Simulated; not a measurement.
**Na6MnCl8 (Fm-3m), small polaron or free electron**

Question: is an added electron in Na6MnCl8 (Fm-3m) a free carrier or a small polaron? The trial puts it on one Mn atom. The model is a cell of 60 host atoms; several levels of theory are compared, with their cost.

Program: an electronic-structure code. Level of theory: plane-wave PAW DFT, PBEsol+U; relaxation of all atoms of a supercell at fixed charge in a uniform background; PAW set soft_1. Results are calculated unless marked as measured.

## Step 1: Set-up

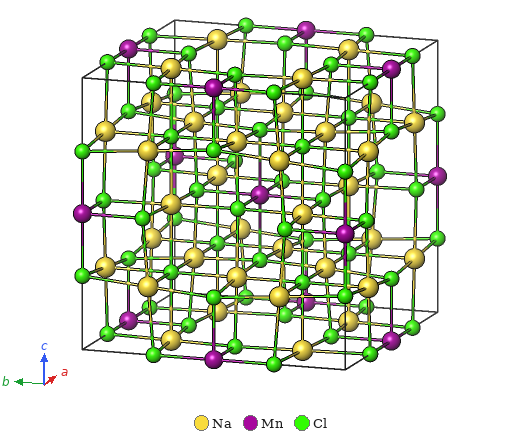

Start, viewed from a free direction; sodium yellow, manganese purple, chlorine green. Some periodic images of atoms are drawn too.

The cell holds 60 atoms: 24 Na, 4 Mn and 32 Cl. Cell: a = 11.165 Å, b = 11.165 Å, c = 11.165 Å, α = 90.0°, β = 90.0°, γ = 90.0°. It derives from Na6MnCl8 (space group Fm-3m). Nearest the centre at fractional (0.500, 0.000, 0.500): Mn27 at 0.00 Å, Cl47 at 2.68 Å, Cl55 at 2.68 Å, Cl39 at 2.68 Å, Cl41 at 2.68 Å, Cl51 at 2.68 Å, Cl60 at 2.68 Å, Na3 at 3.95 Å. The cell carries charge −1.

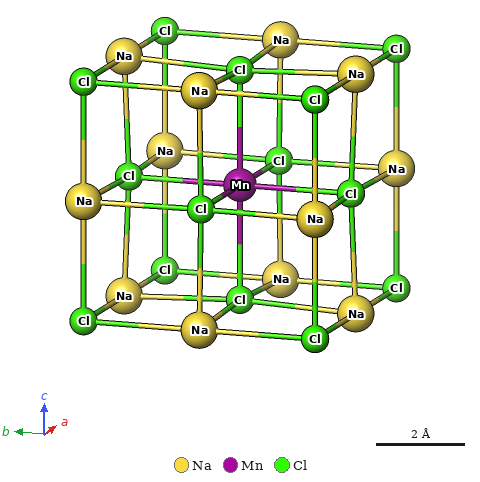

The atoms within 5 Å of the centre.

The host's dielectric constants go in as inputs: 2.61 for the electrons alone, 5.74 with the ions, from a response run on this crystal (DFPT, PBEsol+U) at that run's own cell.

The cell's shortest repeat is 11.2 Å.

The centre named in tables marks the trial (one Mn atom), and distances without another origin count from it. The distances above are those of the displaced start. The host is magnetic; its moments were started ferromagnetic, high spin, and no other order was tried. Moments below are changes from the cell without the carrier.

## Step 2: Relaxation with the electron, PBEsol+U (7 eV)

U stands in for exact exchange at the cost of a semilocal run. Since the answer hangs on its value, the start is relaxed again for each U. U acts on Mn d 7.0 eV, through orthogonalised atomic orbitals. A carrier doesn't trap itself from the perfect lattice, where equivalent sites compete, so the atoms around the trial site start displaced and the site's starting moment is changed by the carrier's spin. The total moment is locked to the host's, changed by one carrier.

qm1_M19_trap.U7relax/input.yaml reads:

```yaml
crystal:
  lattice:
    - [11.16471688, 0.0, 0.0]
    - [0.0, 11.16471688, 0.0]
    - [0.0, 0.0, 11.16471688]
  atoms:
    - { symbol: Na, position: [0.25, 0.0, 0.25] }
    - { symbol: Na, position: [0.25, 0.5, 0.75] }
    - { symbol: Na, position: [0.75, 0.0, 0.75] }
    - { symbol: Na, position: [0.75, 0.5, 0.25] }
    - { symbol: Na, position: [0.0, 0.25, 0.25] }
    - { symbol: Na, position: [0.0, 0.75, 0.75] }
    - { symbol: Na, position: [0.5, 0.25, 0.75] }
    - { symbol: Na, position: [0.5, 0.75, 0.25] }
    - { symbol: Na, position: [0.0, 0.25, 0.75] }
    - { symbol: Na, position: [0.0, 0.75, 0.25] }
    - { symbol: Na, position: [0.5, 0.25, 0.25] }
    - { symbol: Na, position: [0.5, 0.75, 0.75] }
    - { symbol: Na, position: [0.25, 0.0, 0.75] }
    - { symbol: Na, position: [0.25, 0.5, 0.25] }
    - { symbol: Na, position: [0.75, 0.0, 0.25] }
    - { symbol: Na, position: [0.75, 0.5, 0.75] }
    - { symbol: Na, position: [0.25, 0.25, 0.0] }
    - { symbol: Na, position: [0.25, 0.75, 0.5] }
    - { symbol: Na, position: [0.75, 0.25, 0.5] }
    - { symbol: Na, position: [0.75, 0.75, 0.0] }
    - { symbol: Na, position: [0.25, 0.25, 0.5] }
    - { symbol: Na, position: [0.25, 0.75, 0.0] }
    - { symbol: Na, position: [0.75, 0.25, 0.0] }
    - { symbol: Na, position: [0.75, 0.75, 0.5] }
    - { symbol: Mn, position: [0.0, 0.0, 0.0], spin: 5.0 }
    - { symbol: Mn, position: [0.0, 0.5, 0.5], spin: 5.0 }
    - { symbol: Mn, position: [0.5, 0.0, 0.5], spin: 4.0 }
    - { symbol: Mn, position: [0.5, 0.5, 0.0], spin: 5.0 }
    - { symbol: Cl, position: [0.25, 0.25, 0.25] }
    - { symbol: Cl, position: [0.25, 0.75, 0.75] }
    - { symbol: Cl, position: [0.75, 0.25, 0.75] }
    - { symbol: Cl, position: [0.75, 0.75, 0.25] }
    - { symbol: Cl, position: [0.25, 0.25, 0.75] }
    - { symbol: Cl, position: [0.25, 0.75, 0.25] }
    - { symbol: Cl, position: [0.75, 0.25, 0.25] }
    - { symbol: Cl, position: [0.75, 0.75, 0.75] }
    - { symbol: Cl, position: [0.0, 0.22894, 0.0] }
    - { symbol: Cl, position: [0.0, 0.72894, 0.5] }
    - { symbol: Cl, position: [0.5, 0.239688, 0.5] }
    - { symbol: Cl, position: [0.5, 0.72894, 0.0] }
    - { symbol: Cl, position: [0.260312, 0.0, 0.5] }
    - { symbol: Cl, position: [0.27106, 0.5, 0.0] }
    - { symbol: Cl, position: [0.77106, 0.0, 0.0] }
    - { symbol: Cl, position: [0.77106, 0.5, 0.5] }
    - { symbol: Cl, position: [0.22894, 0.0, 0.0] }
    - { symbol: Cl, position: [0.22894, 0.5, 0.5] }
    - { symbol: Cl, position: [0.739688, 0.0, 0.5] }
    - { symbol: Cl, position: [0.72894, 0.5, 0.0] }
    - { symbol: Cl, position: [0.0, 0.0, 0.77106] }
    - { symbol: Cl, position: [0.0, 0.5, 0.27106] }
    - { symbol: Cl, position: [0.5, 0.0, 0.260312] }
    - { symbol: Cl, position: [0.5, 0.5, 0.77106] }
    - { symbol: Cl, position: [0.0, 0.0, 0.22894] }
    - { symbol: Cl, position: [0.0, 0.5, 0.72894] }
    - { symbol: Cl, position: [0.5, 0.0, 0.739688] }
    - { symbol: Cl, position: [0.5, 0.5, 0.22894] }
    - { symbol: Cl, position: [0.0, 0.27106, 0.5] }
    - { symbol: Cl, position: [0.0, 0.77106, 0.0] }
    - { symbol: Cl, position: [0.5, 0.27106, 0.0] }
    - { symbol: Cl, position: [0.5, 0.760312, 0.5] }
  host:
    repeats: [1, 1, 1]
    atoms:
      - { symbol: Na, position: [0.25, 0.0, 0.25] }
      - { symbol: Na, position: [0.25, 0.5, 0.75] }
      # ... 58 more atoms of the perfect host
total_charge: -1
basis:
  ecutwfc: 420
  xc_grid: 2
hamiltonian:
  xc: pbesol
  hubbard:
    sites: [{ species: Mn, l: d, u_eff: 7.0 }]
    projectors: ortho-atomic
  pseudopotentials: { kind: paw, paw: { folder: soft_1 }, xc_functional: pbe }
kpoints:
  mp_grid: { grid: [1, 1, 1] }
magnetization:
  spin_polarized: true
  initial_magnetization: 19
  spin_locking: { lock_magnetization: hard }
scf:
  occupations: { method: fixed }
  max_iter: 100
output:
  forces: true
  charged_corrections:
    epsilon: 2.61
    static_epsilon: 5.74
    defect_position: [0.5, 0.0, 0.5]
relax:
  f_tol: 0.025
  max_steps: 60
  random_displacement: { amplitude: 0.02, seed: 2237 }
checkpoint:
  write: "../qm1_M19_trap.U7relax.run"
  compress: false
  write_wavefunctions: true
  write_every: 100000
```

Command:

```sh
$ dft run input.yaml --threads 4 --pin off --max-ram 9420MiB --backend cpu --events-out ev --progress --plain --runs-dir out
```

Numbers of over 12 decimals in the logs are rounded to 6 here.

Log:

```text
[... repeated set-up lines and file paths are left out, and long positions are rounded to six places ...]
Engine: dft, aarch64-unknown-linux-gnu
Pseudopotentials: kind: paw
Pseudopotential: Na, paw, valence charge 9, recommended cutoff 420 eV (normal), soft_1/Na.paw
Pseudopotential: Mn, paw, valence charge 15, recommended cutoff 420 eV (normal), soft_1/Mn.paw
Pseudopotential: Cl, paw, valence charge 7, recommended cutoff 420 eV (normal), soft_1/Cl.paw
Functional definition: PBEsol
  exchange = pbesol_x
  correlation = pbesol_c
Crystal: 60 atoms, lattice volume = 1391.692 Å³
Basis set: ecut = 420 eV, 27201 PW (Γ), exchange–correlation on 150×150×150 points (8 copies of the dense FFT grid, shifted against one another)
Bands: 320, of which v1, the nominal top of the filled ones, is band 251 counted from 1 (250 counted from 0)
Symmetry: 1 space group operations
k-points: 1
Non-local potential: Na, projectors of the file, l = 0: 3, l = 1: 2, l = 2: 1
Non-local potential: Mn, projectors of the file, l = 0: 3, l = 1: 2, l = 2: 3, l = 3: 1
Non-local potential: Cl, projectors of the file, l = 0: 2, l = 1: 2, l = 2: 1
PAW form: soft (Blöchl's): semilocal exchange-correlation on the pseudo side does not see the compensation charge
PAW frozen core: Na, regenerated for the run's functional, and the local potential with it (the file was generated under x = pbe(κ = 0.804, μ = 0.219515), c = pbe(β = 0.066725))
PAW frozen core: Mn, regenerated for the run's functional, and the local potential with it (the file was generated under x = pbe(κ = 0.804, μ = 0.219515), c = pbe(β = 0.066725))
PAW frozen core: Cl, regenerated for the run's functional, and the local potential with it (the file was generated under x = pbe(κ = 0.804, μ = 0.219515), c = pbe(β = 0.066725))
PAW one-centre angular grid: Na, 110 points (default); XC on 64 Gauss nodes
PAW one-centre angular grid: Mn, 590 points (default); XC on 64 Gauss nodes
PAW one-centre angular grid: Cl, 110 points (default); XC on 64 Gauss nodes
Initial density: superposition of atomic densities (chi_scale 0.1, normalization cell, long waves kept (reshape's long-wave potential 0.07 eV rms))
Starting moments: Σ|m| = 19 μB on 4 of 60 sites
Initial wavefunctions: pseudopotential atomic-orbital guess
Functional: x = pbesol(κ = 0.804, μ = 0.123457), c = pbesol(β = 0.046)
SCF iter   1: F=—  HF=-84966.375066 eV  |F-HF|=—  |Δ(HF+E_count)|=         —  Δρ=5.32e-2 (↑4.30e-2 ↓5.32e-2)  dr2=1.36e2  dr2_m=8.89e-1  M=19.000 μB ∫|m|=19.001 μB  β_m=0.30  ethr=3.10e-3  ⟨swp⟩=4.0  Hψ=1888  notcnv=0  defer=112
preconditioner: auto → Resta (q_TF=auto, 2.301 Å⁻¹)  ε∞=3.6  [insulator: Δε(μ)=0.003 eV  Ē_g=10.331 eV  n_scr=256 (ndim 8)  ℏωp=16.6 eV  f_vac=0.039  ε∞_Penn≈3.6]
spin=Collinear: Resta preconditioning applied to the charge; magnetization (m = ρ↑ − ρ↓) channel mixes plain (no charge-response kernel on spin).
SCF iter   2: F=—  HF=-84939.434941 eV  |F-HF|=—  |Δ(HF+E_count)|=    2.69e1  Δρ=2.41e-2 (↑2.00e-2 ↓2.41e-2)  dr2=2.34e1  dr2_m=1.11e0  M=19.000 μB ∫|m|=20.381 μB  β_m=0.33  ethr=3.10e-3  ⟨swp⟩=4.0  Hψ=1364  notcnv=0  defer=114
SCF iter   3: F=—  HF=-84933.628291 eV  |F-HF|=—  |Δ(HF+E_count)|=    5.81e0  Δρ=1.41e-2 (↑1.24e-2 ↓1.41e-2)  dr2=8.65e0  dr2_m=7.53e-1  M=19.000 μB ∫|m|=20.426 μB  β_m=0.57  ethr=3.10e-3  ⟨swp⟩=2.0  Hψ=1154  notcnv=0  defer=125
SCF iter   4: F=—  HF=-84930.847250 eV  |F-HF|=—  |Δ(HF+E_count)|=    2.78e0  Δρ=3.66e-3 (↑2.93e-3 ↓3.66e-3)  dr2=9.15e-1  dr2_m=1.88e-2  M=19.000 μB ∫|m|=20.544 μB  β_m=0.63  ethr=1.73e-3  ⟨swp⟩=2.5  Hψ=1157  notcnv=0  defer=128
SCF iter   5: F=—  HF=-84930.581008 eV  |F-HF|=—  |Δ(HF+E_count)|=   2.66e-1  Δρ=1.66e-3 (↑1.66e-3 ↓1.15e-3)  dr2=1.64e-1  dr2_m=4.12e-3  M=19.000 μB ∫|m|=20.590 μB  β_m=0.71  ethr=1.83e-4  ⟨swp⟩=3.0  Hψ=1110  notcnv=0  defer=135
SCF iter   6: F=—  HF=-84930.550425 eV  |F-HF|=—  |Δ(HF+E_count)|=   3.06e-2  Δρ=5.33e-4 (↑5.33e-4 ↓4.54e-4)  dr2=1.78e-2  dr2_m=7.54e-4  M=19.000 μB ∫|m|=20.594 μB  β_m=0.74  ethr=3.27e-5  ⟨swp⟩=3.5  Hψ=1127  notcnv=0  defer=132
SCF iter   7: F=—  HF=-84930.552614 eV  |F-HF|=—  |Δ(HF+E_count)|=   2.19e-3  Δρ=1.61e-4 (↑1.51e-4 ↓1.61e-4)  dr2=2.29e-3  dr2_m=8.48e-5  M=19.000 μB ∫|m|=20.588 μB  β_m=0.87  ethr=3.56e-6  ⟨swp⟩=3.0  Hψ=1087  notcnv=0  defer=135
SCF iter   8: F=—  HF=-84930.552826 eV  |F-HF|=—  |Δ(HF+E_count)|=   2.12e-4  Δρ=8.35e-5 (↑8.35e-5 ↓5.50e-5)  dr2=3.31e-4  dr2_m=9.54e-6  M=19.000 μB ∫|m|=20.584 μB  β_m=0.91  ethr=4.57e-7  ⟨swp⟩=3.0  Hψ=1095  notcnv=0  defer=135
SCF iter   9: F=—  HF=-84930.553168 eV  |F-HF|=—  |Δ(HF+E_count)|=   3.42e-4  Δρ=3.01e-5 (↑2.96e-5 ↓3.01e-5)  dr2=4.31e-5  dr2_m=5.51e-6  M=19.000 μB ∫|m|=20.584 μB  β_m=0.95  ethr=6.61e-8  ⟨swp⟩=2.5  Hψ=1032  notcnv=0  defer=135
SCF iter  10: F=-84930.553246 eV  HF=-84930.553244 eV  |F-HF|=1.97e-6  |Δ(HF+E_count)|=   7.61e-5  Δρ=1.42e-5 (↑1.42e-5 ↓7.79e-6)  dr2=6.06e-6  dr2_m=3.63e-7  M=19.000 μB ∫|m|=20.584 μB  ethr=3.12e-9  ⟨swp⟩=5.0  Hψ=1966  notcnv=0
SCF 1 converged in 10 iterations: F = -84930.553246 eV  dr2 = 6.06e-6
  greatest PAW one-centre occupation: 1.000 electrons in one spin orbital (limit 2), on the Mn atom at site 27 (counted from 0), in its partial waves of l = 1
relax step   1: F+E_penalty+E_count = -84930.55324627 eV  Δ(F+E_penalty+E_count) = +0.000e0 eV  max|allowed force component| = 3.834e-1 eV/Å  Δτ_max = 0.0000 Å  (10 SCF iters, dr2 threshold 1.56e-5 eV, accepted)
[... the SCF cycles and remarks between the steps are left out from here to the last step ...]
relax step   2: F+E_penalty+E_count = -84930.70707949 eV  Δ(F+E_penalty+E_count) = -1.538e-1 eV  max|allowed force component| = 1.334e-1 eV/Å  Δτ_max = 0.1352 Å  (6 SCF iters, dr2 threshold 9.19e-6 eV, accepted)
relax step   3: F+E_penalty+E_count = -84930.72222847 eV  Δ(F+E_penalty+E_count) = -1.515e-2 eV  max|allowed force component| = 4.211e-3 eV/Å  Δτ_max = 0.0286 Å  (7 SCF iters, dr2 threshold 1.11e-6 eV, accepted)
iter 1 solved again at ethr=1.53e-11 eV; its pass at ethr=3.10e-3 eV (dr2=7.66e-8 eV) is discarded
SCF iter   1: F=—  HF=-84930.722228 eV  |F-HF|=—  |Δ(HF+E_count)|=         —  Δρ=8.87e-7 (↑8.87e-7 ↓7.54e-7)  dr2=7.64e-8  dr2_m=1.09e-9  M=19.000 μB ∫|m|=20.602 μB  β_m=0.30  ethr=1.53e-11  ⟨swp⟩=1.0  Hψ=1711  notcnv=0  defer=114
SCF iter   2: F=-84930.722228 eV  HF=-84930.722228 eV  |F-HF|=8.77e-9  |Δ(HF+E_count)|=   4.69e-9  Δρ=6.01e-7 (↑6.01e-7 ↓5.58e-7)  dr2=4.43e-8  dr2_m=4.35e-10  M=19.000 μB ∫|m|=20.602 μB  ethr=1.52e-11  ⟨swp⟩=3.0  Hψ=1340  notcnv=0
SCF 4 converged in 2 iterations: F = -84930.722228 eV  dr2 = 4.43e-8
relax step   4: F+E_penalty+E_count = -84930.72222849 eV  Δ(F+E_penalty+E_count) = -1.429e-8 eV  max|allowed force component| = 4.193e-3 eV/Å  Δτ_max = 0.0000 Å  (2 SCF iters, accepted)
NSCF: frozen V_eff on 1 k-points
the search or the solves at the SCF's close seem to have found levels that the self-consistency loop had missed (the run counts 2). By its estimate they hold under 1e-12 electrons; where the run keeps them, the occupations were computed again with them
SCF converged after 2 iterations
Magnetization: 19.0000 μB (260.0000 up, 241.0000 down)
Absolute magnetization: 20.6086 μB (∫|ρ↑−ρ↓|, with the PAW one-centre terms)
Spin contamination: 1.0332 ħ² per cell (⟨S²⟩ above its minimum at these occupations)
Per-site moments (μB) at R_I (Å): [(-0.00628652, 1.151216), (-0.00629346, 1.151388), (-0.00629211, 1.151383), [... 57 left out ...]
Free energy (F): -84930.722228 eV
Harris-Foulkes:  -84930.722228 eV  (|F-HF|=8.77e-9)
Internal energy: -84930.722228 eV  (E = F + TS)
E sigma→0 (E₀):  -84930.722228 eV
Fermi energy:    6.093965 (↑ 1.600299, ↓ 6.180040) eV
--- Per-component energies (eV) ---
  E_band       = -7523.860297
  E_kinetic    = 8870.670610
  E_local      = -57755.961553  (includes V_loc(G=0)·N_el)
  E_nonlocal   = 9582.510090
  E_hartree    = 20562.702106
  E_xc         = -4720.005545
  E_vxc        = -5410.219410  (∫ρ·V_xc dr)
  E_hubbard    = 2.494176  (on-site DFT+U / exact-exchange correction)
  E_vhub       = -67.401155  (the Hubbard potential's part of the band-sum identity)
  E_paw        = -32548.818791  (= ΣΔE_a)
  E_vpaw       = -3868.861621  (= ΣTr[D̂ρ^β])
  E_aug_tail   = 0.004787  (compensation charges beyond the density's cutoff)
  E_ewald      = -28928.819193
  E_core_change = 4.501084  (= ΣΔE_core)
  E_smearing   = -0.000000  (= −TS)
  E_closure    = 0.000000  (closes the sum)
  E_deformation_potential = -9.971348  (in the stress; not in F)
  Σ components = -84930.722228   (vs F -84930.722228, Δ=0.00e0)
--- Forces (eV/Å), atoms counted from 1 ---
  atom   1  Na    -0.00063099    -0.00032106     0.00011667
  atom   2  Na    -0.00186613     0.00015425    -0.00050866
  [... 16 atoms left out ...]
  atom  19  Na     0.00041930     0.00015337     0.00002776
  [... 4 atoms left out ...]
  atom  24  Na    -0.00088235     0.00054315     0.00050742
  [... 2 atoms left out ...]
  atom  27  Mn    -0.00063593    -0.00025660     0.00028971
  [... 11 atoms left out ...]
  atom  39  Cl     0.00074522     0.00369859    -0.00033873
  [... 1 atom left out ...]
  atom  41  Cl    -0.00257931     0.00013474    -0.00011756
  [... 5 atoms left out ...]
  atom  47  Cl     0.00378246     0.00078653     0.00054656
  [... 3 atoms left out ...]
  atom  51  Cl    -0.00045065     0.00051376    -0.00419228
  [... 3 atoms left out ...]
  atom  55  Cl     0.00122915    -0.00009834     0.00290927
  [... 4 atoms left out ...]
  atom  60  Cl    -0.00067850    -0.00338203    -0.00070304
  max |Σ_I F_I| component: 6.36e-5 eV/Å
--- Charged-cell corrections in eV (Makov–Payne, q = -1.000 e, ε = 5.740) ---
  F (periodic)     = -84930.722228  (uncorrected; the corrections below are reported, never added to it)
  E_corr1          = +0.318762  (monopole, q²α_M/2εL)
  F Makov-Payne    = -84930.403466  (F + E_corr1; no measured alignment; for a localised charge, not one spread in a band: unchecked)
  no potential alignment in this run, which stands beside a crystal: run the host's input off dft write-host-input, and read the two finished runs by dft place-levels (neither reads a slab, a wire or a sheet, whose cell leaves a vacuum)
--- Band table (eV) ---
  k-point 0 ↑: bands = ["-78.5431", "-78.5430", "-78.5429", "-78.5410", [... 312 left out ...] "10.8345", "10.8347", "10.8352", "10.8852"]
  k-point 0 ↓: bands = ["-73.5090", "-73.5090", "-73.5088", "-73.5071", [... 312 left out ...] "10.8323", "10.8330", "10.8331", "10.9728"]
Occupation matrices written to <dir>
--- The result so far, ahead of a search for a lower minimum behind the relaxation; the run's own can be another ---
--- Relaxed structure (4 steps of the walk, 4 accepted, 0 SCFs on fresh bases) ---
  F+E_penalty+E_count = -84930.72222849 eV   max|allowed force component| = 4.193e-3 eV/Å
  atoms:
    - { symbol: Na, position: [0.249809, -0.000235, 0.249912] }
    - { symbol: Na, position: [0.249813, 0.499816, 0.749979] }
    [... 16 atoms left out ...]
    - { symbol: Na, position: [0.749676, 0.249855, 0.499846] }
    [... 4 atoms left out ...]
    - { symbol: Na, position: [0.749869, 0.749850, 0.499886] }
    [... 2 atoms left out ...]
    - { symbol: Mn, position: [0.499738, -0.000179, 0.499931] }
    [... 11 atoms left out ...]
    - { symbol: Cl, position: [0.499668, 0.230776, 0.499906] }
    [... 1 atom left out ...]
    - { symbol: Cl, position: [0.268745, -0.000225, 0.499924] }
    [... 5 atoms left out ...]
    - { symbol: Cl, position: [0.730695, -0.000159, 0.499841] }
    [... 3 atoms left out ...]
    - { symbol: Cl, position: [0.499773, -0.000262, 0.268985] }
    [... 3 atoms left out ...]
    - { symbol: Cl, position: [0.499648, -0.000125, 0.730908] }
    [... 4 atoms left out ...]
    - { symbol: Cl, position: [0.499841, 0.768844, 0.500017] }
    [... 60 atoms left out ...]
```

Wall time 81 s (4 threads of Arm Neoverse V2, shared host); peak memory 2.5 GiB; 5.3 min of CPU time.

The steps of the relaxation:

```tsv
step	energy less that of the first step (eV)	largest force component (eV/Å)
1	0.0000	0.3834
2	-0.1538	0.1334
3	-0.1690	0.0042
4	-0.1690	0.0042
```

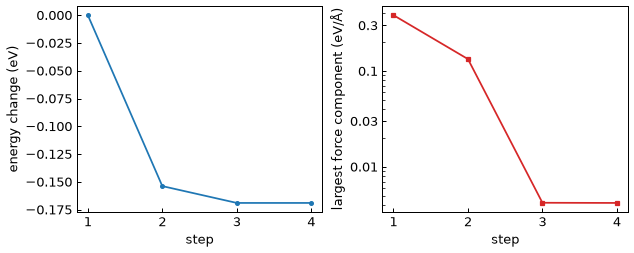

Energy and largest force along the relaxation.

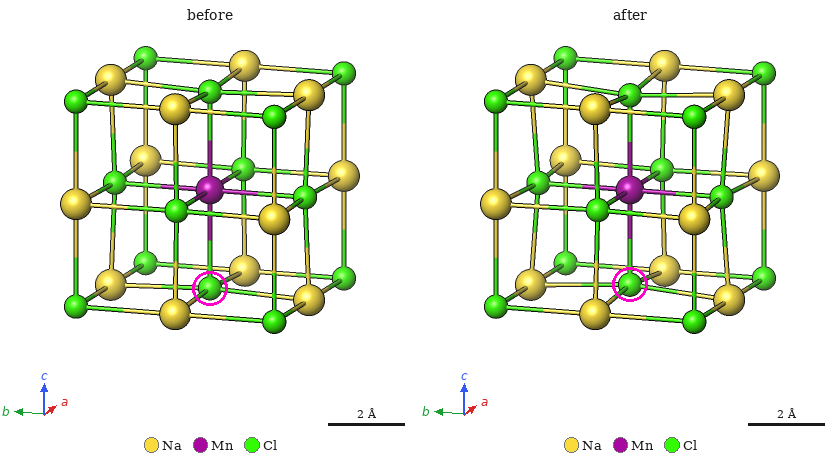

Before and after: the atoms that start within 5 Å of the centre. Cl51, which moves most, is ringed if it is among them.

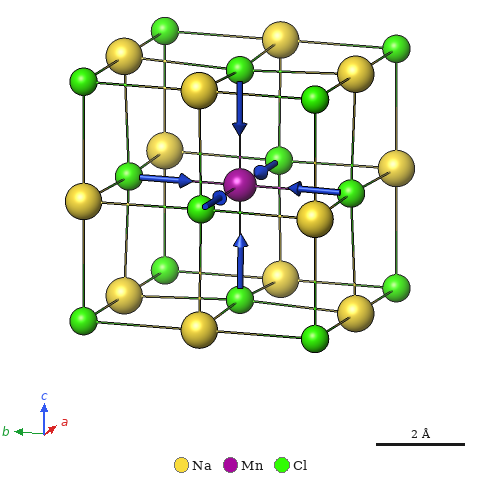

Displacements in the relaxation from the typed sites near the centre, exaggerated, the mean shift taken out; the longest in the cell stands for 0.10 Å.

The atoms that moved most (Å, from the sites as typed, ahead of the random displacement, the mean shift of all atoms taken out):

```tsv
atom	dx	dy	dz	length
Cl51	0.001	-0.001	0.098	0.098
Cl39	-0.001	-0.098	0.000	0.098
Cl41	0.097	-0.001	0.000	0.097
Cl47	-0.097	0.000	-0.001	0.097
Cl60	0.001	0.097	0.001	0.097
Cl55	-0.001	0.000	-0.097	0.097
Cl56	-0.001	-0.001	0.024	0.024
Cl38	0.001	0.024	0.000	0.024
```

The moves above count from the input, in which the atoms at the trial site were already displaced.

The atoms nearest to the centre after the run:

```tsv
atom	distance (Å)
Mn27	0.004
Cl47	2.576
Cl39	2.577
Cl55	2.578
Cl51	2.579
Cl60	2.581
Cl41	2.582
Na3	3.943
Na19	3.944
Na7	3.945
Na11	3.946
Na15	3.947
Na24	3.947
Na12	3.948
Na21	3.948
Na8	3.949
```

The sizes of all changes add to about 0.2 μB, shared by more than 30 atoms in effect: the carrier has spread out.

## Step 3: The states that it is compared with

Its energy has a meaning only beside the cell without the carrier and the carrier left in the undistorted cell, under the same functional.

Times on 4 threads of Arm Neoverse V2, shared host:

```tsv
charge	start	kind	largest change of a moment (μB)	time
0	ideal sites	relaxation	-	57 s
−1	the relaxed neutral cell	single point	0.01	33 s
```

(Continued in part 2 of 2.)

[Logs are printed without paths, hosts, clocks, repeated set-up lines and the standing remarks that a program may print on its own settings, such as how far it seeks lower states.]

[Hosts, paths, dates, database ids (printed as entryN), source tags and the programs' standing remarks are cut or masked in the printed files.]

[For some hosts the program warned that the k-mesh of the response run may be too coarse for force constants and the static dielectric constant; such warnings are not shown here.]
